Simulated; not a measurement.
**Single-point calculation of C2H5BO**

The run: single-point calculation of C2H5BO. Method and program: RKS wB97M-V/def2-TZVPP.

The geometry comes from this level: PBE0-D4/def2-TZVP.

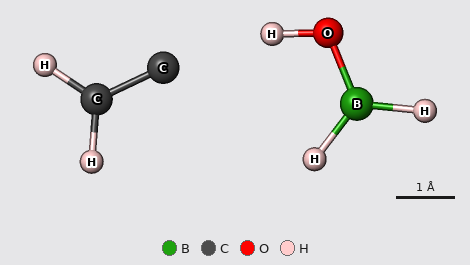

Fig. 1: The input geometry (ball-and-stick view, seen on its broad side). Bond lengths as drawn: B–H 1.20 to 1.21 Å, B–O 1.34 Å, C–C 1.28 Å, C–H 1.09 Å and H–O 0.98 Å.

The input:
```yaml
crystal:
  periodic: [false, false, false]
  atoms:
    - {symbol: B, position_ang: [-0.188083, 1.965788, -0.924797]}
    - {symbol: C, position_ang: [0.027412, -1.003576, 0.817228]}
    - {symbol: C, position_ang: [0.241057, -2.265145, 0.701416]}
    - {symbol: O, position_ang: [-0.364703, 1.881924, 0.398956]}
    - {symbol: H, position_ang: [-0.281861, 3.042619, -1.444331]}
    - {symbol: H, position_ang: [0.059811, 0.974984, -1.571684]}
    - {symbol: H, position_ang: [-0.266233, 0.962164, 0.715242]}
    - {symbol: H, position_ang: [0.452445, -2.682427, -0.282601]}
    - {symbol: H, position_ang: [0.214581, -2.924084, 1.567009]}
basis:
  gaussian: {orbitals: def2-TZVPP}
hamiltonian: {xc: {name: wB97M-V}}
```

Run on 2 threads of Intel Xeon @ 2.50GHz, 11 GiB of memory available, shared host.

Command:
```bash
dft run in.yaml --threads 2 --pin off --events-out ev --progress --plain --max-ram 4352MiB
```

What the program printed:
```
Functional definition: wB97M-V
  name "wB97M-V"
  cite "Mardirossian & Head-Gordon, J. Chem. Phys. 144, 214110 (2016) doi:10.1063/1.4952647"
  cite "Becke, J. Chem. Phys. 107, 8554 (1997) doi:10.1063/1.475007"
  cite "Vydrov & Van Voorhis, J. Chem. Phys. 133, 244103 (2010) doi:10.1063/1.3521275"
  # Of w^i u^j: cxij and so on, Table III.
  parameter omega = 0.3/bohr
  parameter cx = 0.15
  parameter cx01 = 1.007
  parameter cx10 = 0.259
  parameter css00 = 0.443
  parameter css04 = -1.437
  parameter css10 = -4.535
  parameter css20 = -3.390
  parameter css43 = 4.278
  parameter cos00 = 1.000
  parameter cos10 = 1.358
  parameter cos20 = 2.924
  parameter cos21 = -8.812
  parameter cos60 = -1.390
  parameter cos61 = 9.142
  parameter b = 6.0
  parameter c = 0.01
  gx(w, u) = 1 - cx + cx01*u + cx10*w
  gss(w, u) = css00 + css04*u^4 + css10*w + css20*w^2 + css43*w^4*u^3
  gos(w, u) = cos00 + cos10*w + (cos20 + cos21*u)*w^2 + (cos60 + cos61*u)*w^6
  exchange = spin_sum(e_x_unif_sr(omega)*gx(b97_w, b97_u_x)) + cx*exact_x_sr(omega) + exact_x_lr(omega)
  correlation = spin_sum(e_c_pw_mod_same_spin*gss(b97_w, b97_u_same))
      + integral(e_c_pw_mod_opposite_spin*gos(b97_w_opposite, b97_u_opposite)) + vv10(b, c)
975 factors; their error is unknown
256 factors; integrals over basis functions are off by at most 1.5e-5 eV
mean field evaluation 1: about -4870.6579 eV, gradient 5.2e1 eV
mean field evaluation 2: about -4870.7673 eV, gradient 5.5e1 eV
mean field evaluation 4: about -4875.6138 eV, gradient 1.5e0 eV
mean field evaluation 8: about -4875.6292 eV, gradient 4.9e-2 eV
mean field evaluation 16: about -4875.6201 eV, gradient 7.9e-5 eV
mean field -4875.62010441 eV, -179.1757340230 hartree, gradient 7.9e-5 eV, S^2 0.000000; 0 other end points of the search recorded, 0 dependent functions left out
reference -4875.62015716 eV, -179.1757359615 hartree; 15, 15 occupied and 179, 179 virtual orbitals, 975 factors
Total energy: -4875.62015716 eV, -179.1757359615 hartree
```

Summary:

| quantity | value |
| --- | --- |
| outcome | converged |
| total energy | −4875.6202 eV |
| SCF solution under orbital rotations | stable |
| wall time | 8.5 s (CPU time 16 s) |
| peak memory | 0.45 GiB |
